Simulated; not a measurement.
# ZnP2O6 (C2/c): V_O (site 1), q = +1, part 2 of 2

One charge state (+1) of a vacancy in ZnP2O6 (C2/c), run in a cell of 72 host atoms with 1 O taken out.

Plane-wave PAW DFT, PBEsol; relaxation and single points of a defect supercell at fixed charge in a uniform background.

So far: Starting point; Relaxing the atoms, PBEsol.

### Step 3. Levels and charges at this geometry

Level of this step: plane-wave PAW DFT, PBEsol; single point of a charged defect supercell on the structure relaxed with PBEsol.

Defect states can disperse in a cell of this size, so the energy is taken again at a 2×2×2 shifted mesh, on the relaxed structure. This run also reports how far each state near the gap is spread, and the spin density at the nuclei.

The sampling is now a 2×2×2 shifted mesh.

Contents of qp1_M1.point/input.yaml:

```yaml
crystal:
  checkpoint: "../qp1_M1.relax.run"
  host: checkpoint
total_charge: 1
basis:
  ecutwfc: 420
  xc_grid: 2
hamiltonian:
  xc: pbesol
kpoints:
  mp_grid: { grid: [2, 2, 2], shift: [0.5, 0.5, 0.5] }
magnetization:
  spin_polarized: true
  initial_magnetization: 1
  spin_locking: { lock_magnetization: hard }
scf:
  occupations: { method: fermi_dirac, width: 0.01 }
  max_iter: 100
output:
  forces: true
  eigenvalues: true
  charged_corrections:
    epsilon: [2.92, 3.0, 2.95]
    static_epsilon: [[6.07, 0.0, -0.33], [0.0, 7.97, 0.0], [-0.33, 0.0, 7.91]]
    defect_position: [0.479477, 0.676018, 0.447377]
  eigenstates: { localisation: true }
  populations: true
  efg: {}
checkpoint:
  read: "../qp1_M1.relax.run"
  write: "../qp1_M1.point.run"
  compress: false
  write_wavefunctions: false
  write_every: 100000
```

The run is started by

```
> dft run input.yaml --threads 4 --pin off --max-ram 7536MiB --backend cpu --events-out ev --progress --plain --runs-dir out
```

Numbers of over 12 decimals in the logs are rounded to 6 here.

What it wrote:

```text
[...]
crystal.checkpoint: the structure is that of <dir>, a `relax` run, at its step 8: its result, under pbesol at a charge of 1 e; 71 atoms read, 0 with a starting moment; crystal.structure_sha256 for this input is
[...]
Crystal: 71 atoms, lattice volume = 823.122 Å³
Basis set: ecut = 420 eV, 16069 PW (Γ), exchange–correlation on 144×128×180 points (8 copies of the dense FFT grid, shifted against one another)
Bands: 300, of which v1, the nominal top of the filled ones, is band 229 counted from 1 (228 counted from 0)
Symmetry: 1 space group operations
[...]
k-points: 4 of 8 (time reversal used)
[...]
Stability of the state it starts from, as read at its close in the collinear treatment: not read negative (Ritz values of 1 − χ₀K, real part plus size of imaginary part, from 1.0 to 1.1, by its mixing steps under no symmetry); [...]
Starting moments: Σ|m| = 1 μB on 71 of 71 sites; this step starts from the density that it was given
[...]
iter 1 solved again at ethr=3.33e-7 eV; its pass at ethr=3.10e-3 eV (dr2=1.52e-3 eV) is discarded
[...]
SCF iter   6: F=-64478.885057 eV  HF=-64478.885057 eV  |F-HF|=1.84e-9  |Δ(HF+E_count)|=   1.74e-8  Δρ=7.30e-7 (↑6.77e-7 ↓7.30e-7)  dr2=1.57e-8  dr2_m=1.74e-10  M=1.000 μB ∫|m|=1.041 μB  ethr=2.19e-11  ⟨swp⟩=4.5  Hψ=6593  notcnv=0
SCF 1 converged in 6 iterations: F = -64478.885057 eV  dr2 = 1.57e-8
[...]
SCF converged after 6 iterations
[...]
Magnetization: 1.0000 μB (229.0000 up, 228.0000 down)
Absolute magnetization: 1.0482 μB (∫|ρ↑−ρ↓|, with the PAW one-centre terms)
[...]
Per-site moments (μB) at R_I (Å): [(0.013233, 0.830472), (8.599193364121379e-5, 0.817598), (0.00220593, 0.789889), [... 68 left out ...]
Free energy (F): -64478.885057 eV
[...]
Internal energy: -64478.885057 eV  (E = F + TS)
E sigma→0 (E₀):  -64478.885057 eV
Fermi energy:    5.206386 (↑ 6.941566, ↓ 5.027286) eV
[...]
--- Forces (eV/Å), atoms counted from 1 ---
  atom   1  Zn     0.00804393    -0.01159197     0.00129337
  atom   2  Zn    -0.00372464     0.01117359    -0.01176178
  atom   3  Zn     0.00633305    -0.00536068    -0.00459091
  [... 2 atoms left out ...]
  atom   6  Zn     0.01455699     0.00231835     0.00679895
  [... 6 atoms left out ...]
  atom  13  P     -0.02193860     0.02014017     0.00542092
  [... 15 atoms left out ...]
  atom  29  O      0.00325197    -0.00894159    -0.00260937
  [... 8 atoms left out ...]
  atom  38  O     -0.00765647     0.00380956     0.00735316
  [... 11 atoms left out ...]
  atom  50  O     -0.00154031    -0.00032143     0.00097672
  [... 10 atoms left out ...]
  atom  61  O      0.00205011     0.00503111    -0.00020557
  [... 5 atoms left out ...]
  atom  67  O      0.00392074     0.00566419    -0.00516643
  [... 1 atom left out ...]
  atom  69  O      0.00628385    -0.00200344    -0.00884029
  atom  70  O     -0.00063117    -0.00699828    -0.00930932
  [... 1 atom left out ...]
  max |Σ_I F_I| component: 1.99e-5 eV/Å
--- PAW observables at the nuclei: V_zz in 10²¹ V/m², potentials from the cell's mean, atoms counted from 1 ---
  [... 4 lines on atoms farther from the defect left out ...]
  atom   3  Zn V_zz =    -3.182999   η = 0.7962   by run symmetry: allowed
            electrostatic potential = -3941.604477 V   contact ρ = 166243.655506 e/Å³   contact ρ_s (e/Å³): all electrons +0.009634, valence +0.013186
  [... 4 lines on atoms farther from the defect left out ...]
  atom   6  Zn V_zz =    +5.988242   η = 0.1371   by run symmetry: allowed
[...]
atom  13  P  V_zz =    -6.541432   η = 0.4860   by run symmetry: allowed
[...]
atom  29  O  V_zz =    +9.440956   η = 0.4928   by run symmetry: allowed
[...]
atom  38  O  V_zz =   +10.654430   η = 0.0874   by run symmetry: allowed
[...]
atom  50  O  V_zz =   +13.241665   η = 0.5288   by run symmetry: allowed
[...]
atom  61  O  V_zz =   +13.517894   η = 0.5465   by run symmetry: allowed
[...]
atom  67  O  V_zz =    +9.400219   η = 0.7798   by run symmetry: allowed
[...]
atom  69  O  V_zz =    +9.146803   η = 0.6708   by run symmetry: allowed
[...]
atom  70  O  V_zz =    +9.469266   η = 0.4766   by run symmetry: allowed
[...]
--- Charged-cell corrections in eV (Makov–Payne, q = +1.000 e, ε = [2.920, 3.000, 2.950] of the electrons, [[6.070, 0.000, -0.330], [0.000, 7.970, 0.000], [-0.330, 0.000, 7.910]] with the ions) ---
[...]
F Makov-Payne    = n/a  (the rows are of the electrons' constant alone; dft place-levels tells what screens the charge)
[...]
--- Band table (eV; the first three rows and the last of 8) ---
[...]
[... further k-points left out ...]
--- Löwdin populations: 71 sites ---
  site symbol       q [e]    m [muB]
     0     Zn     10.4732     0.0146
     1     Zn     10.4795     0.0000
     2     Zn     10.4789     0.0043
  [... 2 atoms left out ...]
     5     Zn     10.4831     0.0079
  [... 6 atoms left out ...]
    12      P      3.3142     0.5429
  [... 15 atoms left out ...]
    28      O      6.7700     0.1519
  [... 8 atoms left out ...]
    37      O      6.8807     0.0085
  [... 11 atoms left out ...]
    49      O      6.6763     0.0905
  [... 10 atoms left out ...]
    60      O      6.6753     0.0890
  [... 5 atoms left out ...]
    66      O      6.8913     0.0019
  [... 1 atom left out ...]
    68      O      6.8860     0.0023
    69      O      6.8941     0.0022
  [... 1 atom left out ...]
  spilling = 0.015226 (of n_electrons = 457.000000)
```

Run time: 2.4 min. Hardware: 4 threads of Arm Neoverse V2, shared host; peak memory 4.9 GiB; 9.2 min of CPU time.

Under PBEsol at a 2×2×2 shifted mesh the largest force component on this structure is 0.02 eV/Å.

States next to the filling edge at the first k-point, on the run's own zero (eigenstates.tsv). The participation number counts the atoms that a state is spread over, of 71; bands count from 0.

```
spin  band  energy (eV)  occupation  participation  largest share on  share
down   222        4.021        1.00           32.1               O65   0.07
down   223        4.082        1.00           34.5               O68   0.06
down   224        4.106        1.00           33.0               O36   0.06
down   225        4.122        1.00           28.0               O27   0.08
down   226        4.165        1.00           39.3               O30   0.06
down   227        4.229        1.00           26.8               O45   0.08
down   228        5.831        0.00            3.8               P13   0.47
down   229        9.356        0.00           42.1               Zn6   0.09
down   230       10.157        0.00           22.1               Zn6   0.14
down   231       10.524        0.00           30.7               Zn6   0.10
down   232       10.687        0.00           43.3               P13   0.06
  up   223        4.076        1.00           34.0               O68   0.06
  up   224        4.102        1.00           32.3               O36   0.06
  up   225        4.119        1.00           28.0               O27   0.08
  up   226        4.162        1.00           39.1               O30   0.06
  up   227        4.226        1.00           26.1               O45   0.08
  up   228        4.571        1.00            5.3               P13   0.37
  up   229        9.293        0.00           35.4               Zn6   0.11
  up   230       10.066        0.00           22.8               Zn6   0.14
  up   231       10.436        0.00           27.4               Zn3   0.10
  up   232       10.637        0.00           30.4               P13   0.10
  up   233       10.879        0.00           42.8               Zn8   0.05
```

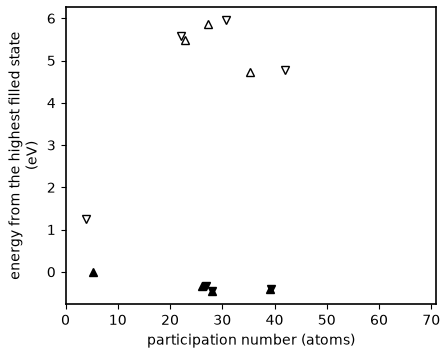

States next to the filling edge at the first k-point: energy against spread. Filled marks are occupied, open marks empty; triangles up and down are the spins.

Under PBEsol at the first k-point of a 2×2×2 shifted mesh, the highest filled state is spin up, spread over 5 of 71 atoms, and the lowest empty one, 1.26 eV above it, is spin down, spread over 4 of 71 atoms.

Löwdin populations of the atoms near the centre, and their excess over far atoms of the same element, which can also hold differences between inequivalent host sites (the log counts sites from 0):

```csv
atom,distance from the centre (Å),electrons,excess
P13,1.67,3.314,0.491
Zn6,2.23,10.483,0.006
Zn3,2.41,10.479,0.002
O61,2.60,6.675,-0.151
O50,2.63,6.676,-0.150
O67,2.66,6.891,0.065
O70,2.67,6.894,0.067
O29,2.70,6.770,-0.057
```

The largest moments in the atoms' spheres: O29 0.11, P13 0.08, O50 0.08, O61 0.08, Zn1 0.01, O38 0.01 μB.

Isotropic hyperfine couplings from the contact spin densities (Fermi contact term with core polarisation, no dipolar part), the largest:

```csv
atom,isotope,distance from the centre (Å),contact spin density (e/Å³),A (MHz)
P13,31P,1.67,7.33,1968.2
O61,17O,2.60,0.221,-19.9
O50,17O,2.63,0.218,-19.6
O29,17O,2.70,0.214,-19.2
Zn1,67Zn,4.58,0.210,8.7
O38,17O,2.77,0.0839,-7.5
P22,31P,3.86,0.0258,6.9
P18,31P,3.24,-0.0243,-6.5
P19,31P,3.25,-0.0242,-6.5
O68,17O,5.65,0.0450,-4.0
```

From the caveats of place-levels on the PBEsol run of this state at a 2×2×2 shifted mesh, each cut to its opening words:

- charge +1 (1 μB): its displacements don't fall off away from the defect: farther atoms stand 0.043 Å off the host's places

### Step 4. Results

```yaml
charge: +1
total_moment: 1.00 μB, locked in the input
energy_gained_in_the_first_finished_relaxation_of_this_state_as_set_up: 3.15 eV, from the randomly displaced start
largest_displacement_from_the_ideal_sites: 0.20 Å
atoms_nearest_to_the_centre: P 1.67, Zn 2.23, Zn 2.41, O 2.60, O 2.63, O 2.66, O 2.67, O 2.70, O 2.71 Å
highest_filled_state_at_the_first_k_point: spin up, spread over 5 of 71 atoms
lowest_empty_state_at_the_first_k_point: 1.26 eV above it, spin down, spread over 4 of 71 atoms
largest_contact_hyperfine_coupling: 1968 MHz (31P, P13)
```

In words: At charge +1 the cell relaxes by 3.15 eV from its start (a figure that depends in part on that start) in its first finished relaxation; after the last one (PBEsol) atoms stand up to 0.20 Å from the ideal sites; at the first k-point the highest filled state is spread over 5 of 71 atoms and the lowest empty one lies 1.26 eV above it. place-levels (PBEsol) holds charge +1 at 1 μB, and puts (+2/+1) at 1.07 eV (no change of the lowest state) and (+1/0) at 0.79 eV (no change of the lowest state) above the valence top, with a gap of 4.82 eV. The energy fell by 3.153 eV from the randomly displaced start; against the sites as typed, Zn3 ends farthest off, by 0.20 Å, once the mean shift is taken out. Against a neutral run at the same places, place-levels reads the difference in charge as narrow (0.96 Å where it is widest against the cell, wide from 1.20 Å); the carrier so read can be that of either run. Keep in mind: PBEsol makes the gap too small and tends to spread out bound carriers.

[Logs are printed without paths, hosts, clocks, repeated set-up lines and the standing remarks that a program may print on its own settings, such as how far it seeks lower states.]

[Hosts, paths, dates, database ids (printed as entryN), source tags and the programs' standing remarks are cut or masked in the printed files.]

[A defect's name tells the site on which it was built; relaxed atoms can leave that site.]

[For some hosts the program warned that the k-mesh of the response run may be too coarse for force constants and the static dielectric constant; such warnings are not shown here.]
